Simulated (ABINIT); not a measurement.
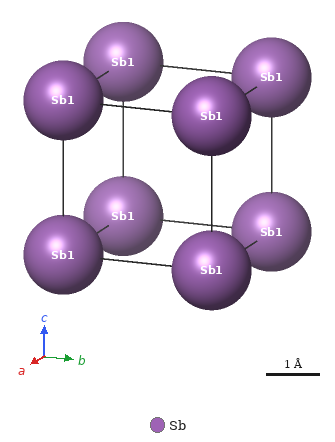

*The input geometry (spheres-only view of the cell of the calculation, seen slightly off an axis; atoms are numbered from 1 in the order of the input). An atom can appear more than once, as a periodic image.*

# Run report: Sb, phonon bands calculation (part 1 of 3)

Sb (Pm-3m, 1 atom in the cell), computed with Kohn-Sham DFT of a periodic cell, PBEsol, PseudoDojo NC SR PBEsol v0.4.1 standard, no spin polarisation (ABINIT 10.8.3).

The structure derives from an entry of the Crystallography Open Database.

### Input
```
# Datasets
ndtset 5

# Pseudopotentials
pp_dirpath "./"
pseudos "Sb.upf"

# Structure
acell 3*1.0
rprim
     5.7947456671     0.0000000000     0.0000000000
     0.0000000000     5.7947456671     0.0000000000
     0.0000000000     0.0000000000     5.7947456671
ntypat 1
znucl 51
natom 1
typat 1
chkprim 0
chksymtnons 0
tolsym 1.0e-6
xred
            0.0            0.0            0.0

# Plane-wave basis
ecut 1088.455450 eV
ecutsm 0.5

# k points
ngkpt 6 6 6
nshiftk 1
shiftk 0.5 0.5 0.5

# Exchange and correlation
ixc -116133

# Bands and occupations
nband 16
occopt 3
tsmear 0.05 eV

# SCF cycle
nstep 80

# Output
prteig 0
prtebands 0
prtwf 0
prtden 0
prtpot 0

# Dataset 1: ground state
kptopt1 1
tolvrs1 1.0e-15
prtwf1 1
tolwfr1 1.0e-14
nbdbuf1 4
nline1 6

# Dataset 2: response at q = 0 to atomic displacements
rfphon2 1
rfatpol2 1 1
rfdir2 1 1 1
getwfk2 1
kptopt2 2
nqpt2 1
qpt2 0.0 0.0 0.0
tolvrs2 1.0e-8

# Dataset 3: atomic displacements at q = 0.5 0.0 0.0
rfphon3 1
rfatpol3 1 1
rfdir3 1 1 1
getwfk3 1
kptopt3 3
nqpt3 1
qpt3 1/2 0.0 0.0
tolvrs3 1.0e-8

# Dataset 4: atomic displacements at q = 0.5 0.5 0.0
rfphon4 1
rfatpol4 1 1
rfdir4 1 1 1
getwfk4 1
kptopt4 3
nqpt4 1
qpt4 1/2 1/2 0.0
tolvrs4 1.0e-8

# Dataset 5: atomic displacements at q = 0.5 0.5 0.5
rfphon5 1
rfatpol5 1 1
rfdir5 1 1 1
getwfk5 1
kptopt5 3
nqpt5 1
qpt5 1/2 1/2 1/2
tolvrs5 1.0e-8
```

### File mrgddb.in
```
merged_DDB
Sb
5
runo_DS1_DDB
runo_DS2_DDB
runo_DS3_DDB
runo_DS4_DDB
runo_DS5_DDB
```

### File anaddb.abi
```
ddb_filepath "merged_DDB"
output_file "anaddb.abo"
outdata_prefix "ana"
asr 2
chneut 0
dipdip 0
dieflag 0
enunit 0
ifcflag 1
brav 1
ngqpt 2 2 2
nqshft 1
q1shft 0.0 0.0 0.0
nqpath 6
ndivsm 6
qpath
     0.0000000000     0.0000000000     0.0000000000
     0.0000000000     0.5000000000     0.0000000000
     0.5000000000     0.5000000000     0.0000000000
     0.0000000000     0.0000000000     0.0000000000
     0.5000000000     0.5000000000     0.5000000000
     0.0000000000     0.5000000000     0.0000000000
prtdos 2
ng2qpt 20 20 20
dosdeltae 2.0e-5
```

Launched with:
```bash
mpirun --bind-to none -np 4 abinit run.abi > log 2>&1
mrgddb < mrgddb.in > mrgddb.log 2>&1
anaddb anaddb.abi > anaddb.log 2>&1
```

### Log
```
.Version 10.8.3 of ABINIT
 DATASET    1 : space group Pm -3 m (#221); Bravais cP (primitive cubic)
================================================================================
 Values of the parameters that define the memory need for DATASET  1.
     intxc =       0    ionmov =       0      iscf =       7    lmnmax =       6
     lnmax =       6     mgfft =      36  mpssoang =       3    mqgrid =    3001
     natom =       1  nloc_mem =       1    nspden =       1   nspinor =       1
    nsppol =       1      nsym =      48    n1xccc =    2501    ntypat =       1
    occopt =       3   xclevel =       2
       mpw =        2373          nfft =       46656          nkpt =          10
================================================================================
================================================================================

 DATASET    2 : space group Pm -3 m (#221); Bravais cP (primitive cubic)
================================================================================
 Values of the parameters that define the memory need for DATASET  2 (RF).
     intxc =       0      iscf =       7    lmnmax =       6     lnmax =       6
     mgfft =      36  mpssoang =       3    mqgrid =    3001     natom =       1
  nloc_mem =       1    nspden =       1   nspinor =       1    nsppol =       1
      nsym =      48    n1xccc =    2501    ntypat =       1    occopt =       3
   xclevel =       2
      nfft =       46656          nkpt =         108
================================================================================
================================================================================

 DATASET    3 : space group Pm -3 m (#221); Bravais cP (primitive cubic)
================================================================================
 Values of the parameters that define the memory need for DATASET  3 (RF).
     intxc =       0      iscf =       7    lmnmax =       6     lnmax =       6
     mgfft =      36  mpssoang =       3    mqgrid =    3001     natom =       1
  nloc_mem =       1    nspden =       1   nspinor =       1    nsppol =       1
      nsym =      48    n1xccc =    2501    ntypat =       1    occopt =       3
   xclevel =       2
      nfft =       46656          nkpt =         216
================================================================================
================================================================================

 DATASET    4 : space group Pm -3 m (#221); Bravais cP (primitive cubic)
================================================================================
 Values of the parameters that define the memory need for DATASET  4 (RF).
     intxc =       0      iscf =       7    lmnmax =       6     lnmax =       6
     mgfft =      36  mpssoang =       3    mqgrid =    3001     natom =       1
  nloc_mem =       1    nspden =       1   nspinor =       1    nsppol =       1
      nsym =      48    n1xccc =    2501    ntypat =       1    occopt =       3
   xclevel =       2
      nfft =       46656          nkpt =         216
================================================================================
================================================================================

 DATASET    5 : space group Pm -3 m (#221); Bravais cP (primitive cubic)
================================================================================
 Values of the parameters that define the memory need for DATASET  5 (RF).
     intxc =       0      iscf =       7    lmnmax =       6     lnmax =       6
     mgfft =      36  mpssoang =       3    mqgrid =    3001     natom =       1
  nloc_mem =       1    nspden =       1   nspinor =       1    nsppol =       1
      nsym =      48    n1xccc =    2501    ntypat =       1    occopt =       3
   xclevel =       2
      nfft =       46656          nkpt =         216
================================================================================
================================================================================

--------------------------------------------------------------------------------
------------- Echo of variables that govern the present computation ------------
--------------------------------------------------------------------------------
 -outvars: echo values of preprocessed input variables --------
            acell      1.0000000000E+00  1.0000000000E+00  1.0000000000E+00 Bohr
              amu      1.21753000E+02
          chkprim           0
      chksymtnons           0
             ecut      4.00000000E+01 Hartree
           ecutsm      5.00000000E-01 Hartree
           getwfk1          0
           getwfk2          1
           getwfk3          1
           getwfk4          1
           getwfk5          1
              ixc     -116133
           jdtset        1    2    3    4    5
                       outvar_i_n : Printing only first  50 k-points.
           kptopt1          1
           kptopt2          2
           kptopt3          3
           kptopt4          3
           kptopt5          3
         kptrlatt        6    0    0      0    6    0      0    0    6
          kptrlen      3.47684740E+01
            natom           1
            nband1         16
            nband2         16
            nband3         16
            nband4         16
            nband5         16
           nbdbuf1          4
           nbdbuf2          2
           nbdbuf3          2
           nbdbuf4          2
           nbdbuf5          2
           ndtset           5
            ngfft          36      36      36
             nkpt1         10
             nkpt2        108
             nkpt3        216
             nkpt4        216
             nkpt5        216
            nline1          6
            nline2          4
            nline3          4
            nline4          4
            nline5          4
             nqpt1          0
             nqpt2          1
             nqpt3          1
             nqpt4          1
             nqpt5          1
            nstep          80
             nsym          48
           ntypat           1
                       prtocc : prtvol=0, do not print more k-points.
                       prtocc : prtvol=0, do not print more k-points.
                       prtocc : prtvol=0, do not print more k-points.
                       prtocc : prtvol=0, do not print more k-points.
           occopt           3
        optdriver1          0
        optdriver2          1
        optdriver3          1
        optdriver4          1
        optdriver5          1
           prtden           0
        prtebands           0
           prteig           0
            prtwf1          1
            prtwf2          0
            prtwf3          0
            prtwf4          0
            prtwf5          0
              qpt1     0.00000000E+00  0.00000000E+00  0.00000000E+00
              qpt2     0.00000000E+00  0.00000000E+00  0.00000000E+00
              qpt3     5.00000000E-01  0.00000000E+00  0.00000000E+00
              qpt4     5.00000000E-01  5.00000000E-01  0.00000000E+00
              qpt5     5.00000000E-01  5.00000000E-01  5.00000000E-01
           rfphon1          0
           rfphon2          1
           rfphon3          1
           rfphon4          1
           rfphon5          1
            rprim      5.7947456671E+00  0.0000000000E+00  0.0000000000E+00
                       0.0000000000E+00  5.7947456671E+00  0.0000000000E+00
                       0.0000000000E+00  0.0000000000E+00  5.7947456671E+00
           shiftk      5.00000000E-01  5.00000000E-01  5.00000000E-01
          spgroup         221
           tolsym      1.00000000E-06
           tolvrs1     1.00000000E-15
           tolvrs2     1.00000000E-08
           tolvrs3     1.00000000E-08
           tolvrs4     1.00000000E-08
           tolvrs5     1.00000000E-08
           tolwfr1     1.00000000E-14
           tolwfr2     0.00000000E+00
           tolwfr3     0.00000000E+00
           tolwfr4     0.00000000E+00
           tolwfr5     0.00000000E+00
           tsmear      1.83746611E-03 Hartree
            typat      1
                       outvars : Printing only first  50 k-points.
            znucl       51.00000

================================================================================

 chkinp: Checking input parameters for consistency, jdtset=   1.

 chkinp: Checking input parameters for consistency, jdtset=   2.

 chkinp: Checking input parameters for consistency, jdtset=   3.

 chkinp: Checking input parameters for consistency, jdtset=   4.

 chkinp: Checking input parameters for consistency, jdtset=   5.

================================================================================
== DATASET  1 ==================================================================

--- !DatasetInfo
iteration_state: {dtset: 1, }
dimensions: {natom: 1, nkpt: 10, mband: 16, nsppol: 1, nspinor: 1, nspden: 1, mpw: 2373, }
cutoff_energies: {ecut:  40.0, pawecutdg:  -1.0, }
electrons: {nelect:   1.50000000E+01, charge:   0.00000000E+00, occopt:   3.00000000E+00, tsmear:   1.83746611E-03, }
meta: {optdriver: 0, ionmov: 0, optcell: 0, iscf: 7, paral_kgb: 0, }
...

 Real(R)+Recip(G) space primitive vectors, cartesian coordinates (Bohr,Bohr^-1):
 R(1)=  5.7947457  0.0000000  0.0000000  G(1)=  0.1725701  0.0000000  0.0000000
 R(2)=  0.0000000  5.7947457  0.0000000  G(2)=  0.0000000  0.1725701  0.0000000
 R(3)=  0.0000000  0.0000000  5.7947457  G(3)=  0.0000000  0.0000000  0.1725701
 Unit cell volume ucvol=  1.9458221E+02 bohr^3
 Angles (23,13,12)=  9.00000000E+01  9.00000000E+01  9.00000000E+01 degrees

 getcut: wavevector=  0.0000  0.0000  0.0000  ngfft=  36  36  36
         ecut(hartree)=     40.000   => boxcut(ratio)=   2.18209

--- Pseudopotential description ------------------------------------------------
- pspini: atom type   1  psp file is ./Sb.upf
  51.00000  15.00000  180301                  znucl, zion, pspdat
12 -116133 2 -1 1434                          pspcod,pspxc,lmax,lloc,mmax
     nproj     2     2     2

   3.95346149E+02                                ecore*ucvol(ha*bohr**3)
--------------------------------------------------------------------------------

================================================================================

--- !BeginCycle
iteration_state: {dtset: 1, }
solver: {iscf: 7, nstep: 80, nline: 6, wfoptalg: 0, }
tolerances: {tolwfr: 1.00E-14, tolvrs: 1.00E-15, }
...

     iter   Etot(hartree)      deltaE(h)  residm     vres2
 ETOT  1  -90.760475671449    -9.076E+01 2.888E-02 1.869E+00
 ETOT  2  -90.779275784642    -1.880E-02 4.795E-08 2.427E-01
 ETOT  3  -90.779319966685    -4.418E-05 1.924E-06 3.540E-03
 ETOT  4  -90.779320289562    -3.229E-07 1.571E-08 1.151E-04
 ETOT  5  -90.779320304386    -1.482E-08 7.792E-10 5.289E-06
 ETOT  6  -90.779320304860    -4.739E-10 3.504E-11 9.978E-08
 ETOT  7  -90.779320304865    -4.988E-12 1.418E-12 9.407E-10
 ETOT  8  -90.779320304872    -6.978E-12 9.928E-15 3.271E-11
 ETOT  9  -90.779320304862     9.891E-12 9.530E-15 2.090E-12
 ETOT 10  -90.779320304866    -3.737E-12 9.935E-15 2.691E-14
 ETOT 11  -90.779320304867    -1.862E-12 9.972E-15 6.749E-16

 At SCF step   11  max residual=  9.97E-15 < tolwfr=  1.00E-14 AND vres2   =  6.75E-16 < tolvrs=  1.00E-15 =>converged.

 Cartesian components of stress tensor (hartree/bohr^3)
  sigma(1 1)=  9.73128186E-06  sigma(3 2)=  0.00000000E+00
  sigma(2 2)=  9.73128186E-06  sigma(3 1)=  0.00000000E+00
  sigma(3 3)=  9.73128186E-06  sigma(2 1)=  0.00000000E+00
```

Timing: the ABINIT run behind this took 2.4 min of wall time on 4 MPI ranks of Intel Xeon Platinum 8259CL (Skylake/Cascade Lake). The host was shared, so the time is rough.
